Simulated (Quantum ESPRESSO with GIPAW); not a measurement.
# Reading a static ¹¹⁹Sn powder pattern: SnO₂

SnO₂ in the trigonal space group R3̄m. GIPAW with PBEsol, as programmed for Quantum ESPRESSO, gave the shielding tensors, after the atoms had been relaxed in the given cell. The plot shows what the Sn site would give in a powder that doesn't spin, from the shielding tensor alone; couplings to other nuclei are left out, and 0.79 ppm of broadening is added. No reference line is used, so all values count from the isotropic shift.

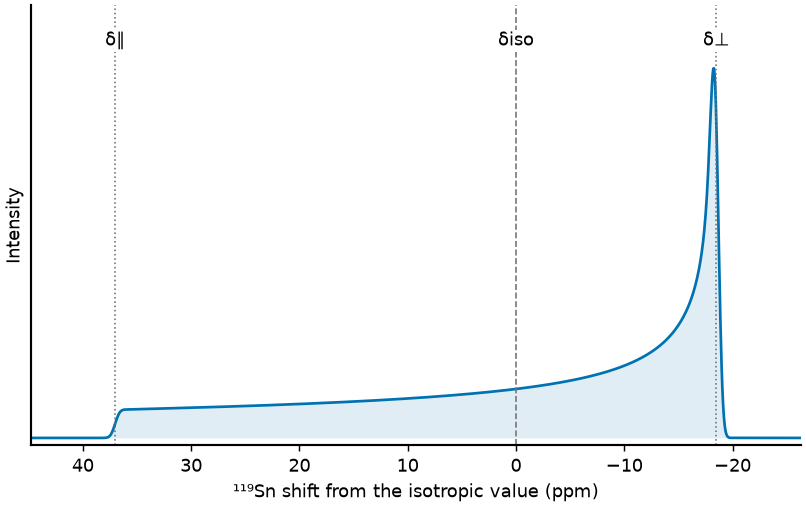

Each Sn atom has six O at 2.11 Å. Two of the three principal shifts coincide, so the pattern has one high edge at δ⊥ = −18.5 ppm, where the field lies across the unique axis, and runs out at δ∥ = 37.0 ppm, where it lies along it. Far more crystallites have the axis across the field than along it, which is why the edge at δ⊥ is the high one. The span is 55.5 ppm and the skew −1.00. Fast spinning at the magic angle would gather all this into one line at zero, the mean of the three. No spin–orbit coupling is included, which matters for Sn and for light atoms bound to it. SnO₂ normally takes another structure (P4₂/mnm).

Unless a measurement is named, the values are calculated.

Measured cost of this study's runs, whether or not they are used above (PBEsol, SnO2, 3 atoms, k-mesh 13×13×13, cutoff 55 Ry), all on 4 MPI ranks of Arm Neoverse V1, shared host:

| program | run | wall time |
| --- | --- | --- |
| Quantum ESPRESSO's pw.x | SCF | 3.3 min |
| Quantum ESPRESSO's gipaw.x | NMR shieldings | 31 min |

Each time is that of one step. Some steps read the files of earlier runs, which need not all be listed here.

[This study's Quantum ESPRESSO runs used a patched development version (8.0dev).]
